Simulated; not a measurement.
# S_F in NaAsF6 from one Python script

Aim: charge states, host run and transition levels of S_F in NaAsF6 from one script on the program's Python interface. The model is a cell of 64 host atoms with 1 F taken out and 1 S put in.

Calculated with an electronic-structure code; plane-wave PAW DFT, PBEsol; Python script: charge states of a defect supercell, host, and levels with image-charge correction and alignment.

### 1. Set-up

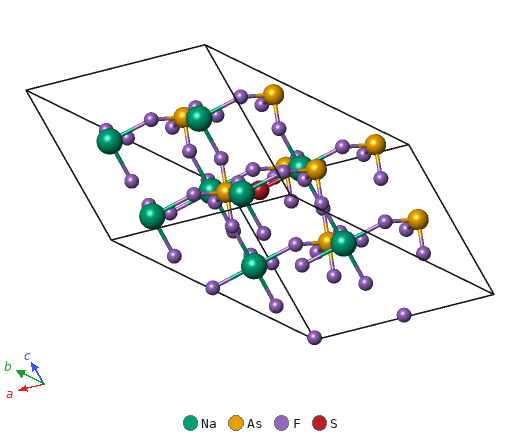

The starting structure, seen from a free direction (sodium teal, arsenic orange, fluorine purple, sulfur red). Bonds to atoms that aren't drawn are left out. Some periodic images of atoms are drawn too.

The cell holds 64 atoms: 8 Na, 8 As, 47 F and 1 S. Its edges and angles: a = 11.316 Å, b = 11.316 Å, c = 11.316 Å, α = 56.8°, β = 56.8°, γ = 56.8°. It derives from NaAsF6 (space group R-3). Nearest the centre at fractional (0.462, 0.326, 0.605): S12 at 0.15 Å, As58 at 1.81 Å, Na9 at 2.36 Å, F48 at 2.43 Å, F35 at 2.47 Å, F30 at 2.57 Å, F21 at 2.60 Å, F47 at 3.19 Å.

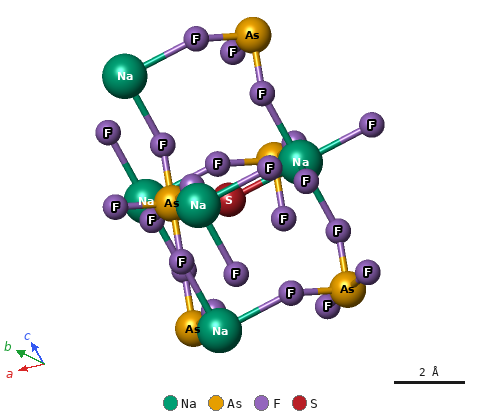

The atoms within 5 Å of the centre.

Structure file:

```xyz
64
Lattice="5.3804 3.1064 9.4577 -5.3804 3.1064 9.4577 0.0000 -6.2128 9.4577" Properties=species:S:1:pos:R:3 pbc="T T T"
Na    0.0000    0.0000    7.0933
As    0.0000    0.0000    0.0000
F    -1.8469   -0.3999    8.4471
F     0.5771    1.7994    8.4471
F     1.2698   -1.3995    8.4471
F     1.8469    0.3999    5.7396
F    -0.5771   -1.7994    5.7396
F    -1.2698    1.3995    5.7396
Na    0.0000   -3.1064   11.8222
As    0.0000   -3.1064    4.7289
F    -1.8469   -3.5063   13.1759
S     0.5771   -1.3070   13.1759
F     1.2698   -4.5059   13.1759
F     1.8469   -2.7065   10.4684
F    -0.5771   -4.9058   10.4684
F    -1.2698   -1.7069   10.4684
Na   -2.6902    1.5532   11.8222
As   -2.6902    1.5532    4.7289
F    -4.5371    1.1533   13.1759
F    -2.1131    3.3526   13.1759
F    -1.4205    0.1537   13.1759
F    -0.8433    1.9531   10.4684
F    -3.2674   -0.2462   10.4684
F    -3.9600    2.9527   10.4684
Na   -2.6902   -1.5532   16.5510
As   -2.6902   -1.5532    9.4577
F    -4.5371   -1.9531   17.9048
F    -2.1131    0.2462   17.9048
F    -1.4205   -2.9527   17.9048
F    -0.8433   -1.1533   15.1973
F    -3.2674   -3.3526   15.1973
F    -3.9600   -0.1537   15.1973
Na    2.6902    1.5532   11.8222
As    2.6902    1.5532    4.7289
F     0.8433    1.1533   13.1759
F     3.2674    3.3526   13.1759
F     3.9600    0.1537   13.1759
F     4.5371    1.9531   10.4684
F     2.1131   -0.2462   10.4684
F     1.4205    2.9527   10.4684
Na    2.6902   -1.5532   16.5510
As    2.6902   -1.5532    9.4577
F     0.8433   -1.9531   17.9048
F     3.2674    0.2462   17.9048
F     3.9600   -2.9527   17.9048
F     4.5371   -1.1533   15.1973
F     2.1131   -3.3526   15.1973
F     1.4205   -0.1537   15.1973
Na    0.0000    3.1064   16.5510
As    0.0000    3.1064    9.4577
F    -1.8469    2.7065   17.9048
F     0.5771    4.9058   17.9048
F     1.2698    1.7069   17.9048
F     1.8469    3.5063   15.1973
F    -0.5771    1.3070   15.1973
F    -1.2698    4.5059   15.1973
Na    0.0000    0.0000   21.2799
As    0.0000    0.0000   14.1866
F    -1.8469   -0.3999   22.6337
F     0.5771    1.7994   22.6337
F     1.2698   -1.3995   22.6337
F     1.8469    0.3999   19.9262
F    -0.5771   -1.7994   19.9262
F    -1.2698    1.3995   19.9262
```

The host's dielectric constants go in as inputs: 1.84 for the electrons alone, (3.75, 3.75, 3.97) with the ions, computed on the host (DFPT, PBEsol).

The cell's shortest repeat is 10.8 Å.

### 2. The script

The script is meant to run each charge state in one cell with one kind of occupations, so that the energies compare, and then the host's unit cell on the matching mesh, with a search for its band edges. The last call forms corrections, levels and formation energies from the saved runs.

The input, run.py:

```python
import dft as az
from dft.input_file.blocks import ChemicalPotentialInput, HostRunInput, PlaceLevelsInput

# S_F in NaAsF6
STATES = [(-1, None), (0, 1)]  # charge, total moment
EPSILON, STATIC = 1.84, (3.75, 3.75, 3.97)

host = (
    az.Lattice.of((2.69022028, 1.5531994, 4.72887129), (-2.69022028, 1.5531994, 4.72887129), (0.0, -3.10639881, 4.72887129))
    .atom("Na", (0.5, 0.5, 0.5))
    .atom("As", (0.0, 0.0, 0.0))
    .atom("F", (0.20925156, 0.895778, 0.68124526))
    .atom("F", (0.895778, 0.68124526, 0.20925156))
    .atom("F", (0.68124526, 0.20925156, 0.895778))
    .atom("F", (0.79074844, 0.104222, 0.31875474))
    .atom("F", (0.104222, 0.31875474, 0.79074844))
    .atom("F", (0.31875474, 0.79074844, 0.104222))
)
defect = (
    host.supercell(2, 2, 2)
    .substitution("S", at=(0.895778, 0.68124526, 0.20925156), cell=(0, 0, 1))
)


def settings(calculation):
    return calculation.functional("pbesol").basis(420, xc_grid=2, grid_basis="typed")


runs = []
for charge, moment in STATES:
    name = f"q{charge:+d}_m{moment}.run"
    state = settings(defect.calculation()).kpoints(1, 1, 1, shift=(0.25, 0.25, 0.25)).occupations("fermi_dirac", width=0.01)
    state = state.charge(charge).scf(max_iterations=60)
    if moment is not None:
        state = state.spin("collinear", total=moment, lock="hard")
    state = state.charged_corrections(epsilon=EPSILON, static_epsilon=STATIC, defect_position=(0.461964, 0.325935, 0.604994)).forces()
    state = state.relax(force_tolerance=0.02, max_steps=80, displacement_amplitude=0.05, displacement_seed=3916)
    try:
        outcome = state.band_table().checkpoint(write=name).run(threads=4, pin="off", max_ram="7360MiB")
    except (az.NonConvergedError, az.RefusalError) as failure:
        print(f"{name}: {type(failure).__name__}: {str(failure)[:300]}")
        continue
    report = outcome.report
    runs.append(name)
    print(f"{name}: F = {report['free_energy_ev']:.4f} eV, moment {report['magnetization_mub']:.3f}, {report['n_iterations']} iterations in the last SCF")

bulk = settings(host.calculation()).kpoints(2, 2, 2, shift=(0.25, 0.25, 0.25), path=["VBM", "CBM"], intervals=1).occupations("fixed").scf(self_checks="high").forces()
bulk = bulk.relax(force_tolerance=0.02)
outcome = bulk.basis(precision="f64").checkpoint(write="host.run").run(threads=4, pin="off", max_ram="7360MiB")
print(f"bulk: F = {outcome.report['free_energy_ev']:.4f} eV, band edges {outcome.report['band_edges_ev']}")

potentials = {
    "F": ChemicalPotentialInput(energy=-797.64292, dataset="<sha256 of the dataset>"),  # F2 molecule
    "S": ChemicalPotentialInput(energy=-884.87908, dataset="<sha256 of the dataset>"),  # Pnnm
}
levels = az.place_levels(PlaceLevelsInput(host=HostRunInput(run="host.run"), states=runs, chemical_potentials=potentials))
for level in levels.record.defects[0].levels:
    print(f"({level.upper_charge:+d}/{level.lower_charge:+d}) at {level.above_valence_ev:.3f} eV above the valence edge")
print(levels)
```

The run is started by

```console
> python run.py
```

Numbers of over 12 decimals in the logs are rounded to 6 here.

The program printed:

```text
[... repeated set-up lines and file paths are left out, and long positions are rounded to six places ...]
q-1_mNone.run: F = -88832.1435 eV, moment 0.000, 7 iterations in the last SCF
q+0_m1.run: F = -88834.5512 eV, moment 1.000, 9 iterations in the last SCF
bulk: F = -11094.0153 eV, band edges [-1.116330, 4.552246]
(+0/-1) at 3.790 eV above the valence edge
(0/-1) 3.790 eV above the valence edge, 1.768 eV under the conduction edge
formation energy of charge 0: +4.807 eV with the Fermi level at the valence edge
formation energy of charge -1: +8.597 eV with the Fermi level at the valence edge
  edges by pbesol, gap 5.557 eV; the host is sampled to repeats of 10.76 Å
  the defect's cells are sampled to repeats of 10.76 Å, like sampling
  charge 0: +0.000 eV for its dipole among its images, +0.000 omitted
  charge -1: -88831.8764 eV with its correction of +0.267 eV, at epsilon [3.75, 3.75, 3.97], aligned at sites: +0.2865 eV, mean over 25 atomic sites at or beyond 5.38 Å from the host's site at [0.4479, 0.3406, 0.6046] by the defect at [0.4620, 0.3259, [...]
  of states[1] (q+0_m1.run): its displacements don't fall off away from the defect: farther atoms stand 0.09 Å off the host's places. [...]
  of states[0] (q-1_mNone.run): how wide its charge is, is not read beside other atoms or cores, and a band state would take no correction. [...]
```

Run time: 9.3 min. Hardware: 4 threads of Arm Neoverse V2, shared host; peak memory 0.52 GiB; 36 min of CPU time.

Formation energy by charge state (elemental references; gap 5.56 eV):

```csv
charge,at valence top (eV),at conduction bottom (eV)
0,4.81,4.81
−1,8.60,3.04
```

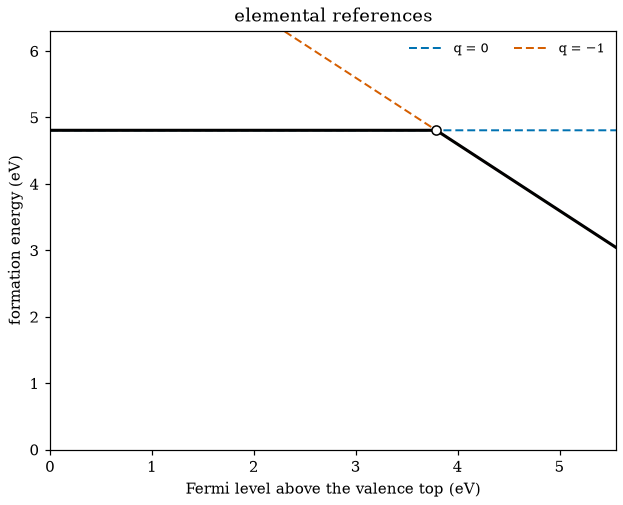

Formation energy against Fermi level; the thick line follows the lowest charge state and circles mark the transition levels.

The lowest state changes at 3.79 eV (0/−1) above the valence top.

### 3. Summary of results

| Item | Value |
| --- | --- |
| gap of the host | 5.56 eV |
| level (0/minus 1) | 3.79 eV from the valence top |

Between neighbouring charges the script places (0/−1) at 3.79 eV above the valence top, in a gap of 5.56 eV. The image-charge corrections reach 0.27 eV. It also warns that far atoms have moved. The edges that the host run prints, 5.67 eV apart, are those of its mesh; the gap comes from the search along the path. The program calls the alignment of potentials doubtful for this cell, and part of the corrections rests on it. Only the listed charges were run, so further levels can't show. Limits: one k-point off the zone centre stands for the whole zone; PBEsol makes the gap too small and tends to spread out bound carriers; where a gas molecule sets a chemical potential or the host's formation energy, its binding is uncorrected.

[Logs are printed without paths, hosts, clocks, repeated set-up lines and the standing remarks that a program may print on its own settings, such as how far it seeks lower states.]

[Hosts, paths, dates, database ids (printed as entryN), source tags and the programs' standing remarks are cut or masked in the printed files.]

[For some hosts the program warned that the k-mesh of the response run may be too coarse for force constants and the static dielectric constant; such warnings are not shown here.]
